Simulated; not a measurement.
# Bilayer TaSeS: surface electronic structure, part 2 of 5

Wanted: the bands by layer, the work function or ionisation potential, and valence spectra of bilayer TaSeS. Spin–orbit coupling is left out of the bands unless a step names it.

DFT, LDA, plane-wave PAW, default files, scalar-relativistic.

So far. Step 2 (The crystal that the slab is cut from): At the Fermi level the DOS is 1.83 states/eV a cell, and on the broadened curves Ta 5d holds 69 % of the total there.

## 3. Relaxing the atoms

System of this step: TaSeS. The cell holds 6 atoms: 2 S, 2 Ta and 2 Se. Cell: a = 3.433 Å, b = 3.433 Å, c = 24.610 Å, α = 90.0°, β = 90.0°, γ = 120.0°. It derives from TaSeS. How the cell was made: sheets cut from a layered crystal; 2 sheets. Regions: L1, 1 atom (1 S); L2, 1 atom (1 Ta); L3, 1 atom (1 Se); rest, 3 atoms (1 S, 1 Ta and 1 Se). Vacuum lies along c.

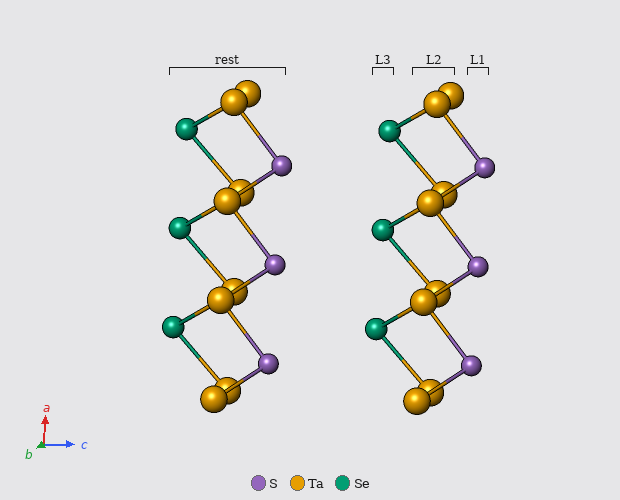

The cell of this step (sulfur purple, tantalum orange, selenium teal). 3×1×1 cells are drawn. Some periodic images of atoms are drawn too.

Levels and vacuum steps follow bond lengths, so the atoms are relaxed first. A dipole correction cancels the field between unlike faces. A dispersion term is on, which sets the spacing of the sheets. Its parameters are those fitted for PBE, a rough choice beside LDA, which binds strongly by itself.

Input file input.yaml:

```yaml
crystal:
  lattice:
    - [3.433327768, 0.0, 0.0]
    - [-1.716663884, 2.973349067, 0.0]
    - [0.0, 0.0, 24.6100817206]
  atoms:
    - { symbol: S, position: [0.333333333, 0.666666667, 0.695246847] }
    - { symbol: Ta, position: [0.0, 0.0, 0.634160684] }
    - { symbol: Se, position: [0.666666667, 0.333333333, 0.564807145] }
    - { symbol: S, position: [0.333333333, 0.666666667, 0.435192855] }
    - { symbol: Ta, position: [0.0, 0.0, 0.374106692] }
    - { symbol: Se, position: [0.666666667, 0.333333333, 0.304753153] }
kpoints:
  mp_grid: { grid: [12, 12, 1] }
scf:
  occupations: { method: fermi_dirac, width: 0.05 }
  n_extra_bands: 8
hamiltonian:
  xc: lda
  pseudopotentials: { kind: paw }
  dispersion: d3bj
output:
  forces: true
  write_potential: true
  volumetric_format: []
efield:
  axis: 3
  dipole_correction: true
relax:
  f_tol: 0.03
  max_steps: 45
```

On the command line:

```
> dft run input.yaml --threads 4 --pin off --max-ram 12288MiB --backend cpu --events-out ev --progress --plain --runs-dir out
```

Numbers of over 12 decimals in the logs are rounded to 6 here.

Log:

```text
Warning: the engine holds no damping parameters fitted to this dispersion correction and functional, so the run takes those fitted to pbe (hamiltonian.dispersion, under Limitations)
[...]
Crystal: 6 atoms, lattice volume = 251.232 Å³
Basis set: ecut = 420 eV, 4871 PW (Γ)
Bands: 43, of which v1, the nominal top of the filled ones, is band 35 counted from 1 (34 counted from 0)
Symmetry: 6 space group operations
[...]
k-points: 19 of 144 (time reversal used)
[...]
SCF iter   1: F=—  HF=-31878.332825 eV  |F-HF|=—  |Δ(HF+E_count)|=         —  Δρ=6.70e-3  dr2=2.16e0  ethr=1.77e-3  p=-0.057 e·Å  D=-4.13e-2 V/Å  ΔV_dip=1.02 eV  dr2_dipole=1.20e0  V_vac-E_F(+/−)=5.96/4.94 eV  ⟨swp⟩=8.2  Hψ=3452  notcnv=0  defer=1
efield: sawtooth ramp at fractional position 0.9500 (placed from the atoms, in the widest stretch of the axis that holds none; the zero of the levels goes with the place), width 0.1000; the density the first Hamiltonian is built on has a dipole p = -0.057 e·Å; the dipole correction subtracts the counter field D = -4.13e-2 V/Å, which shifts the + side's vacuum level by +1.02 eV against the − side's; the planar-averaged density in the ramp window peaks in size at 6.6e-5 e/Å³
[...]
SCF iter   2: F=—  HF=-31878.278066 eV  |F-HF|=—  |Δ(HF+E_count)|=   5.48e-2  Δρ=1.98e-3  dr2=1.14e-1  ethr=1.77e-3  p=-0.027 e·Å  D=-1.96e-2 V/Å  ΔV_dip=0.48 eV  dr2_dipole=5.37e-2  V_vac-E_F(+/−)=5.39/4.90 eV  ⟨swp⟩=1.0  Hψ=969  notcnv=0  defer=5
[...]
SCF iter   6: F=-31878.274424 eV  HF=-31878.274424 eV  |F-HF|=4.90e-9  |Δ(HF+E_count)|=   2.86e-7  Δρ=1.01e-5  dr2=3.44e-7  ethr=1.16e-8  p=-0.022 e·Å  D=-1.59e-2 V/Å  ΔV_dip=0.39 eV  dr2_dipole=3.29e-8  V_vac-E_F(+/−)=5.33/4.94 eV  ⟨swp⟩=9.6  Hψ=7029  notcnv=0
SCF 1 converged in 6 iterations: F = -31878.274424 eV  dr2 = 3.44e-7
[...]
relax step   1: F+E_penalty+E_count = -31878.27442352 eV  Δ(F+E_penalty+E_count) = +0.000e0 eV  max|allowed force component| = 8.804e-1 eV/Å  Δτ_max = 0.0000 Å  (6 SCF iters, dr2 threshold 2.25e-5 eV, accepted)
[...]
iter 1 solved again at ethr=2.93e-4 eV; its pass at ethr=3.10e-3 eV (dr2=2.05e-1 eV) is discarded
SCF iter   1: F=—  HF=-31878.370366 eV  |F-HF|=—  |Δ(HF+E_count)|=         —  Δρ=7.01e-3  dr2=2.14e-1  ethr=2.93e-4  p=-0.022 e·Å  D=-1.59e-2 V/Å  ΔV_dip=0.39 eV  dr2_dipole=2.16e-5  V_vac-E_F(+/−)=5.40/5.01 eV  ⟨swp⟩=1.9  Hψ=3390  notcnv=0  defer=29
efield: sawtooth ramp at fractional position 0.9500 (handed on by an earlier solve), width 0.1000; the density the first Hamiltonian is built on has a dipole p = -0.022 e·Å; the dipole correction subtracts the counter field D = -1.59e-2 V/Å, which shifts the + side's vacuum level by +0.39 eV against the − side's; the planar-averaged density in the ramp window peaks in size at 1.6e-5 e/Å³
[...]
SCF iter   2: F=—  HF=-31878.340523 eV  |F-HF|=—  |Δ(HF+E_count)|=   2.98e-2  Δρ=2.98e-3  dr2=6.37e-2  ethr=2.93e-4  p=-0.025 e·Å  D=-1.80e-2 V/Å  ΔV_dip=0.44 eV  dr2_dipole=2.45e-3  V_vac-E_F(+/−)=5.16/4.72 eV  ⟨swp⟩=3.0  Hψ=1247  notcnv=0  defer=29
[...]
SCF iter   5: F=-31878.328131 eV  HF=-31878.328134 eV  |F-HF|=2.76e-6  |Δ(HF+E_count)|=   1.26e-5  Δρ=5.12e-5  dr2=9.88e-6  ethr=6.92e-8  p=-0.021 e·Å  D=-1.51e-2 V/Å  ΔV_dip=0.37 eV  dr2_dipole=2.83e-7  V_vac-E_F(+/−)=5.28/4.91 eV  ⟨swp⟩=11.1  Hψ=7725  notcnv=0
SCF 2 converged in 5 iterations: F = -31878.328131 eV  dr2 = 9.88e-6
  Residual-converged pass: ⟨swp⟩=1.0  Hψ=893  notcnv=0  max |occ|·‖R‖ = 7.0e-9 eV (tolerance 1.0e-8 eV)  dr2=9.88e-6  dr2_onsite=2.18e-7  max |Δocc| = 8.9e-11
[...]
relax step   2: F+E_penalty+E_count = -31878.32813131 eV  Δ(F+E_penalty+E_count) = -5.371e-2 eV  max|allowed force component| = 1.133e0 eV/Å  Δτ_max = 0.1943 Å  (5 SCF iters, dr2 threshold 4.84e-5 eV, accepted)
[...]
SCF iter   5: F=-31878.502292 eV  HF=-31878.502305 eV  |F-HF|=1.29e-5  |Δ(HF+E_count)|=   1.56e-5  Δρ=5.39e-5  dr2=1.91e-5  ethr=1.15e-7  p=-0.020 e·Å  D=-1.46e-2 V/Å  ΔV_dip=0.36 eV  dr2_dipole=1.01e-8  V_vac-E_F(+/−)=5.30/4.94 eV  ⟨swp⟩=10.9  Hψ=7602  notcnv=0
SCF 3 converged in 5 iterations: F = -31878.502292 eV  dr2 = 1.91e-5
[...]
relax step   3: F+E_penalty+E_count = -31878.50229161 eV  Δ(F+E_penalty+E_count) = -1.742e-1 eV  max|allowed force component| = 2.513e-1 eV/Å  Δτ_max = 0.1940 Å  (5 SCF iters, dr2 threshold 8.02e-5 eV, accepted)
[...]
relax step   4: F+E_penalty+E_count = -31878.56972422 eV  Δ(F+E_penalty+E_count) = -6.743e-2 eV  max|allowed force component| = 1.526e-1 eV/Å  Δτ_max = 0.1949 Å  (6 SCF iters, dr2 threshold 3.95e-6 eV, accepted)
[...]
relax step   5: F+E_penalty+E_count = -31878.57141060 eV  Δ(F+E_penalty+E_count) = -1.686e-3 eV  max|allowed force component| = 1.864e-2 eV/Å  Δτ_max = 0.0135 Å  (4 SCF iters, dr2 threshold 1.46e-6 eV, accepted)
[...]
SCF iter   2: F=-31878.571412 eV  HF=-31878.571412 eV  |F-HF|=1.56e-8  |Δ(HF+E_count)|=   6.06e-8  Δρ=7.04e-6  dr2=9.80e-8  ethr=1.43e-10  p=-0.020 e·Å  D=-1.42e-2 V/Å  ΔV_dip=0.35 eV  dr2_dipole=2.75e-11  V_vac-E_F(+/−)=5.32/4.97 eV  ⟨swp⟩=9.5  Hψ=6280  notcnv=0
SCF 6 converged in 2 iterations: F = -31878.571412 eV  dr2 = 9.80e-8
relax step   6: F+E_penalty+E_count = -31878.57141156 eV  Δ(F+E_penalty+E_count) = -9.601e-7 eV  max|allowed force component| = 1.838e-2 eV/Å  Δτ_max = 0.0000 Å  (2 SCF iters, accepted)
NSCF: frozen V_eff on 19 k-points
the band table was solved once a step of the walk had ended and its energy, with any forces and stress, was formed, with the checks that follow a solve (4361 applications of the Hamiltonian). They found nothing against the state; the energy, forces and stress were not computed again (output.eigenvalues in the input reference)
WARN: The output density's exchange-correlation potential varies sharply where the density is thin. Do not read a vacuum level from v_tot or v_xc, or from such a field of the output density. On a cell that repeats whose density bears no net charge and no dipole along the vacuum's axis use v_es (v_loc + v_h of the components); under efield.dipole_correction with no amplitude use v_es + v_field, which holds any externa [...]
SCF converged after 2 iterations
Free energy (F): -31878.571412 eV
[...]
Internal energy: -31878.541490 eV  (E = F + TS)
E sigma→0 (E₀):  -31878.556451 eV
Entropy (-TS):   -0.029922 eV (-4.987 meV/atom)
Fermi energy:    2.753922 eV
Dipole field:    D = -0.014149 V/Å  (p = -0.019644 e·Å, saw-weighted, corrected)
Work function:   Φ+ = 5.3221 eV   Φ− = 4.9739 eV
Levels:          The Fermi level and band energies are counted from a zero that moves with the ramp; work functions are not
[...]
--- Forces (eV/Å), atoms counted from 1 ---
  atom   1  S      0.00000000    -0.00000000     0.00315933
  atom   2  Ta     0.00000000    -0.00000000    -0.00663386
  atom   3  Se     0.00000000     0.00000000     0.00603565
  atom   4  S      0.00000000     0.00000000    -0.01467208
  atom   5  Ta     0.00000000    -0.00000000     0.01839601
  atom   6  Se     0.00000000     0.00000000    -0.00618209
  max |Σ_I F_I| component: 1.03e-4 eV/Å
--- Band table (eV; the first three rows and the last of 19) ---
  k-point 0: bands = [... 31 lower, 2.2000, 2.4257, 2.4257, 2.7706, 2.7706, 2.8078, 2.8078, 3.1114, ... 4 higher]
  k-point 1: bands = [... 31 lower, 1.5170, 1.7067, 1.9217, 2.8719, 2.9101, 3.2784, 3.3404, 3.4580, ... 4 higher]
  k-point 2: bands = [... 31 lower, 1.1602, 1.3851, 1.3885, 2.6140, 2.7126, 3.8317, 3.8573, 3.9426, ... 4 higher]
  k-point 18: bands = [... 31 lower, -0.5518, -0.5165, -0.3138, 3.8818, 3.9199, 4.0590, 4.0936, 4.4902, ... 4 higher]
--- Relaxed structure (6 steps of the walk, 6 accepted, 0 SCFs on fresh bases) ---
  F+E_penalty+E_count = -31878.57141156 eV   max|allowed force component| = 1.838e-2 eV/Å
  atoms:
    - { symbol: S, position: [0.333333, 0.666667, 0.675477] }
    - { symbol: Ta, position: [0, 0, 0.616800] }
    - { symbol: Se, position: [0.666667, 0.333333, 0.550207] }
    - { symbol: S, position: [0.333333, 0.666667, 0.449933] }
    - { symbol: Ta, position: [0, 0, 0.391354] }
    - { symbol: Se, position: [0.666667, 0.333333, 0.324496] }
```

Elapsed: 18 s, on 4 threads of Intel Xeon Platinum 8375C at 2.90GHz (Ice Lake), shared host; peak memory 0.73 GiB.

Step by step:

| step | energy less that of the first step (eV) | largest force component (eV/Å) |
| --- | --- | --- |
| 1 | 0.0000 | 0.8804 |
| 2 | -0.0537 | 1.1327 |
| 3 | -0.2279 | 0.2513 |
| 4 | -0.2953 | 0.1526 |
| 5 | -0.2970 | 0.0186 |
| 6 | -0.2970 | 0.0184 |

Forces are held to the 6 operations that the run works with; a distortion that breaks them can't arise in this run.

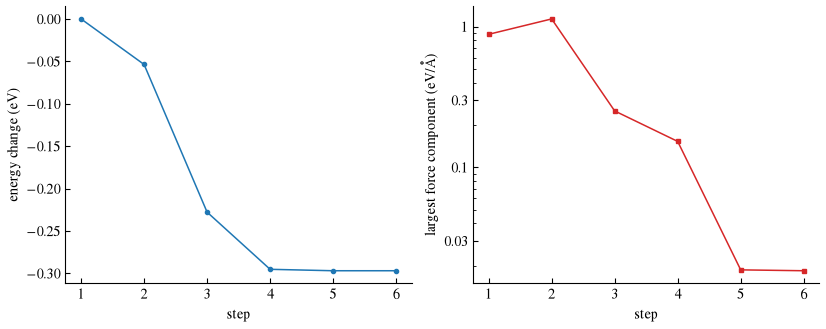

Energy and largest force along the relaxation.

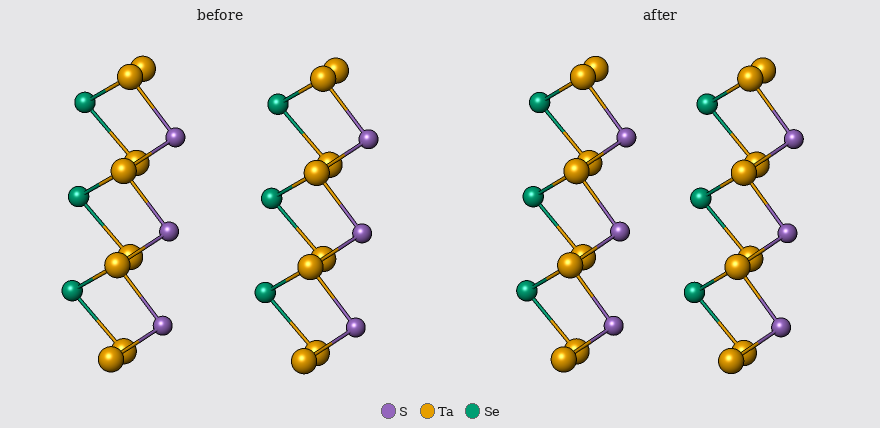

The structure before and after the relaxation, drawn at the same scale.

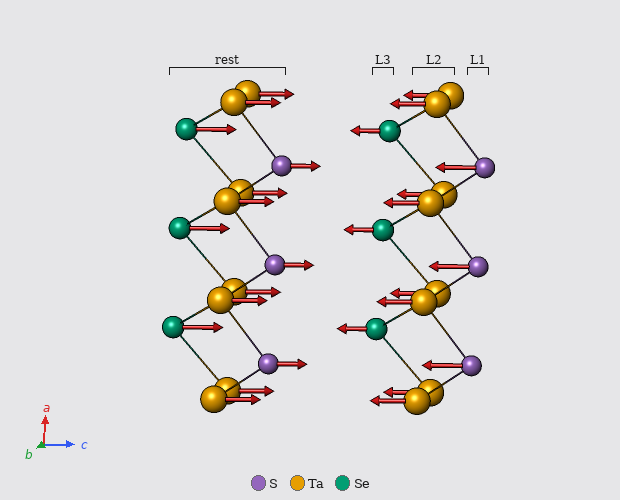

Displacements in the relaxation, exaggerated; the longest in the cell stands for 0.49 Å. 3×1×1 cells are drawn. Some periodic images of atoms are drawn too.

The atoms that moved most (Å):

| atom | dx | dy | dz | length |
| --- | --- | --- | --- | --- |
| S1 | 0.000 | 0.000 | -0.487 | 0.487 |
| Se6 | 0.000 | 0.000 | 0.486 | 0.486 |
| Ta2 | 0.000 | 0.000 | -0.427 | 0.427 |
| Ta5 | 0.000 | 0.000 | 0.424 | 0.424 |
| S4 | 0.000 | 0.000 | 0.363 | 0.363 |
| Se3 | 0.000 | 0.000 | -0.359 | 0.359 |

The relaxed structure:

```xyz
6
Lattice="3.4333 0.0000 0.0000 -1.7167 2.9733 0.0000 0.0000 0.0000 24.6101" Properties=species:S:1:pos:R:3
S     0.0000    1.9822   16.6235
Ta    0.0000    0.0000   15.1795
Se    1.7167    0.9911   13.5406
S     0.0000    1.9822   11.0729
Ta    0.0000    0.0000    9.6313
Se    1.7167    0.9911    7.9859
```

This step gave:

* free energy: -31878.5714 eV
* energy at zero smearing: -31878.5565 eV
* smearing term TS: 0.02992 eV
* Fermi energy: 2.754 eV
* work function, upper face: 5.322 eV
* work function, lower face: 4.974 eV

The relaxation ends 49 meV an atom lower, with a largest force component of 0.018 eV/Å.

## 4. Bands by layer

This is the main run. States are solved along the surface zone's path and weighed by where they lie along the normal, since photoemission sees the top layers.

Input file input.yaml:

```yaml
crystal:
  lattice:
    - [3.4333277682, 0.0, 0.0]
    - [-1.7166638841, 2.9733490668, 0.0]
    - [0.0, 0.0, 24.6100817206]
  atoms:
    - { symbol: S, position: [0.3333333333, 0.6666666667, 0.6754766388] }
    - { symbol: Ta, position: [0.0, 0.0, 0.6168000412] }
    - { symbol: Se, position: [0.6666666667, 0.3333333333, 0.5502073158] }
    - { symbol: S, position: [0.3333333333, 0.6666666667, 0.4499330614] }
    - { symbol: Ta, position: [0.0, 0.0, 0.3913539071] }
    - { symbol: Se, position: [0.6666666667, 0.3333333333, 0.3244964117] }
kpoints:
  mp_grid: { grid: [12, 12, 1] }
scf:
  occupations: { method: fermi_dirac, width: 0.05 }
  n_extra_bands: 8
hamiltonian:
  xc: lda
  pseudopotentials: { kind: paw }
output:
  forces: true
  write_potential: true
  volumetric_format: []
  efg: { contact_densities: true }
  dos:
    projected: true
    de: 0.05
    e_range: [-30, 12]
    method: { smearing: { sigma: 0.15, scheme: gaussian } }
  eigenstates:
    kpoints:
      - [0.33333333, 0.33333333, 0.0]
      - [0.31666667, 0.31666667, 0.0]
      - [0.3, 0.3, 0.0]
      - [0.28333333, 0.28333333, 0.0]
      - [0.26666667, 0.26666667, 0.0]
      - [0.25, 0.25, 0.0]
      # [... 40 more points ...]
      - [0.36666667, 0.26666667, 0.0]
      - [0.35, 0.3, 0.0]
    e_range: [-8.0, 4.0]
    unfold:
      supercell_matrix: [[1, 0, 0], [0, 1, 0], [0, 0, 1]]
      layers:
        axis: 3
        edges: [0.161961, 0.416679, 0.416779, 0.583403, 0.583503, 0.838011]
efield:
  axis: 3
  dipole_correction: true
```

Log:

```text
[...]
Crystal: 6 atoms, lattice volume = 251.232 Å³
Basis set: ecut = 420 eV, 4871 PW (Γ)
Bands: 43, of which v1, the nominal top of the filled ones, is band 35 counted from 1 (34 counted from 0)
Symmetry: 6 space group operations
[...]
k-points: 19 of 144 (time reversal used)
[...]
SCF iter   1: F=—  HF=-31876.331951 eV  |F-HF|=—  |Δ(HF+E_count)|=         —  Δρ=5.73e-3  dr2=1.07e0  ethr=1.77e-3  p=-0.041 e·Å  D=-2.94e-2 V/Å  ΔV_dip=0.72 eV  dr2_dipole=4.43e-1  V_vac-E_F(+/−)=5.87/5.15 eV  ⟨swp⟩=8.2  Hψ=3523  notcnv=0  defer=4
[...]
SCF iter   7: F=-31876.296558 eV  HF=-31876.296558 eV  |F-HF|=8.48e-9  |Δ(HF+E_count)|=   1.95e-9  Δρ=3.68e-6  dr2=3.22e-8  ethr=1.43e-10  p=-0.020 e·Å  D=-1.42e-2 V/Å  ΔV_dip=0.35 eV  dr2_dipole=3.51e-10  V_vac-E_F(+/−)=5.32/4.97 eV  ⟨swp⟩=17.9  Hψ=7936  notcnv=0
SCF 1 converged in 7 iterations: F = -31876.296558 eV  dr2 = 3.22e-8
[...]
efield: sawtooth ramp at fractional position 0.9500 (kept from the solve that this one continues, or follows in the run), width 0.1000; the density the first Hamiltonian is built on has a dipole p = -0.020 e·Å; the dipole correction subtracts the counter field D = -1.42e-2 V/Å, which shifts the + side's vacuum level by +0.35 eV against the − side's; the planar-averaged density in the ramp window peaks in size at 7.7e-6 e/Å³
[...]
SCF converged after 7 iterations
Free energy (F): -31876.296558 eV
[...]
Internal energy: -31876.266636 eV  (E = F + TS)
E sigma→0 (E₀):  -31876.281597 eV
Entropy (-TS):   -0.029922 eV (-4.987 meV/atom)
Fermi energy:    2.753989 eV
Dipole field:    D = -0.014129 V/Å  (p = -0.019617 e·Å, saw-weighted, corrected)
Work function:   Φ+ = 5.3221 eV   Φ− = 4.9744 eV
[...]
--- Forces (eV/Å), atoms counted from 1 ---
  atom   1  S     -0.00000000    -0.00000000     0.11140795
  atom   2  Ta     0.00000000    -0.00000000     0.10238573
  atom   3  Se     0.00000000     0.00000000     0.04412570
  atom   4  S      0.00000000     0.00000000    -0.04172530
  atom   5  Ta     0.00000000    -0.00000000    -0.08686442
  atom   6  Se     0.00000000     0.00000000    -0.12930564
  max |Σ_I F_I| component: 2.40e-5 eV/Å
[...]
atom   1  S  V_zz =    -1.890949   η = 0.0000   by run symmetry: allowed
            electrostatic potential = -1628.900985 V   contact ρ = 19605.654733 e/Å³
  atom   2  Ta V_zz =   -17.939267   η = 0.0000   by run symmetry: allowed
            electrostatic potential = -14479.410204 V   contact ρ = 8123673.354510 e/Å³
  atom   3  Se V_zz =    -2.828271   η = 0.0000   by run symmetry: allowed
            electrostatic potential = -4704.628635 V   contact ρ = 261631.286661 e/Å³
  atom   4  S  V_zz =    -0.219637   η = 0.0000   by run symmetry: allowed
            electrostatic potential = -1628.699279 V   contact ρ = 19605.930446 e/Å³
  atom   5  Ta V_zz =   -18.231580   η = 0.0000   by run symmetry: allowed
            electrostatic potential = -14479.428924 V   contact ρ = 8123670.617531 e/Å³
  atom   6  Se V_zz =    -5.427137   η = 0.0000   by run symmetry: allowed
            electrostatic potential = -4704.710336 V   contact ρ = 261629.241245 e/Å³
--- Band table (eV; the first three rows and the last of 19) ---
  k-point 0: bands = [... 31 lower, 2.2001, 2.4258, 2.4258, 2.7707, 2.7707, 2.8078, 2.8078, 3.1114, ... 4 higher]
  k-point 1: bands = [... 31 lower, 1.5171, 1.7068, 1.9218, 2.8720, 2.9101, 3.2784, 3.3405, 3.4581, ... 4 higher]
  k-point 2: bands = [... 31 lower, 1.1602, 1.3852, 1.3886, 2.6141, 2.7126, 3.8318, 3.8574, 3.9427, ... 4 higher]
  k-point 18: bands = [... 31 lower, -0.5517, -0.5164, -0.3137, 3.8819, 3.9200, 4.0591, 4.0936, 4.4903, ... 4 higher]
```

Run time: 15 s. Hardware: 4 threads; peak memory 0.9 GiB.

This step gave:

| Item | Value |
| --- | --- |
| free energy | -31876.2966 eV |
| energy at zero smearing | -31876.2816 eV |
| share of occupied states in no projected shell | 0.0104 of the occupied states in the window |
| DOS at the Fermi level | 3.620 states/eV/cell |

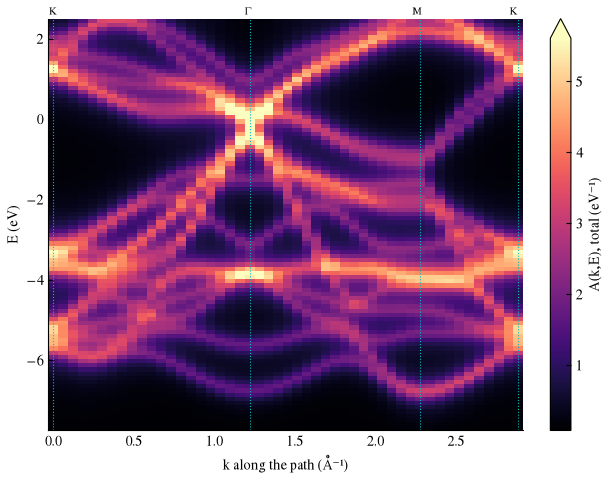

A(k,E), total over k along the path and E. Zero: Fermi level.

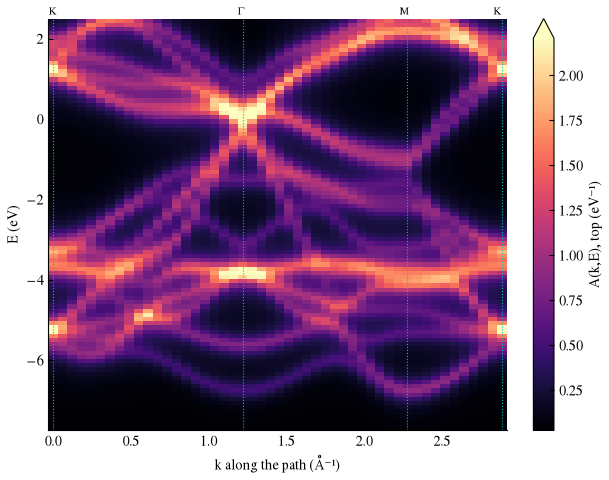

A(k,E), top over k along the path and E. Zero: Fermi level.

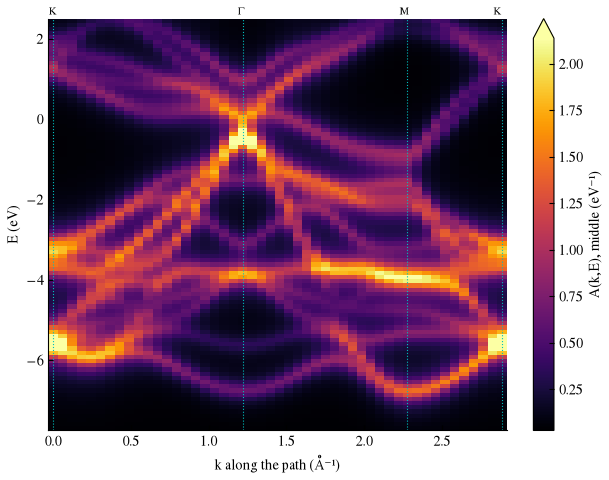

A(k,E), middle over k along the path and E. Zero: Fermi level.

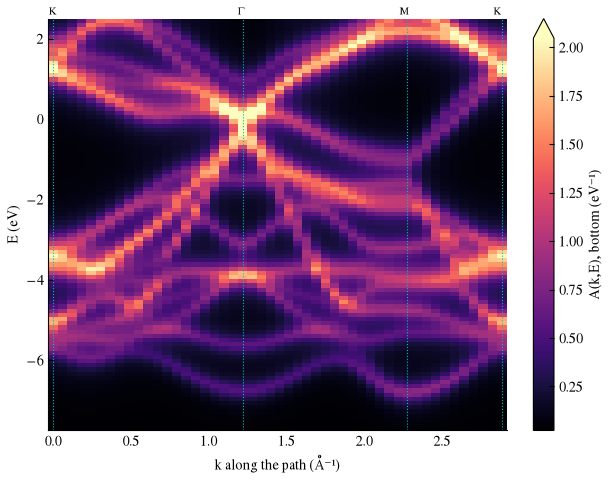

A(k,E), bottom over k along the path and E. Zero: Fermi level.

[end of part 2 of 5]

[Logs are printed without paths, hosts, clocks, repeated set-up lines and the standing remarks that a program may print on its own settings, such as how far it seeks lower states.]

[Hosts, paths, dates, database ids (printed as entryN), source tags and the programs' standing remarks are cut or masked in the printed files.]

[Maps of the electrostatic potential energy from the program leave out the sawtooth potential of an applied field or a dipole correction, so their vacuum need not be flat; work functions include it.]
